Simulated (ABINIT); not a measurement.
# The band structure of GaP

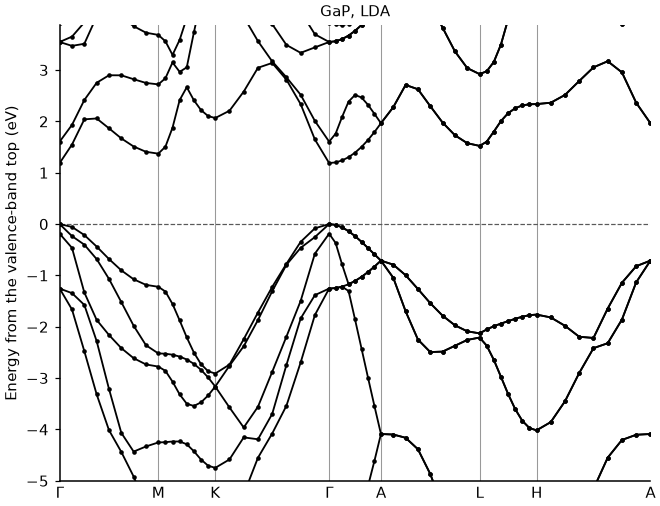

GaP, hexagonal, space group P6₃mc (No. 186), with a = 3.842 Å and c = 6.333 Å. The plot shows bands calculated in ABINIT with the LDA functional (a plane-wave cutoff of 1225 eV). Dots are the computed points. Zero is the top of the valence band.

Both band edges lie at Γ on this path. The gap is 1.19 eV and direct on this path, to within 0.01 eV. LDA as a rule gives too small a gap, so the measured one is probably larger.

Measured cost of this study's runs, whether or not they are used above (ABINIT, LDA, GaP, 4 atoms, cutoff 45 Ha), all on 8 MPI ranks of Arm Neoverse V2, shared host:

| run | k-mesh | wall time |
| --- | --- | --- |
| SCF | 6×6×4 | 45 s |
| bands | – | 54 s |

Each time is that of one step. Some steps read the files of earlier runs, which need not all be listed here.
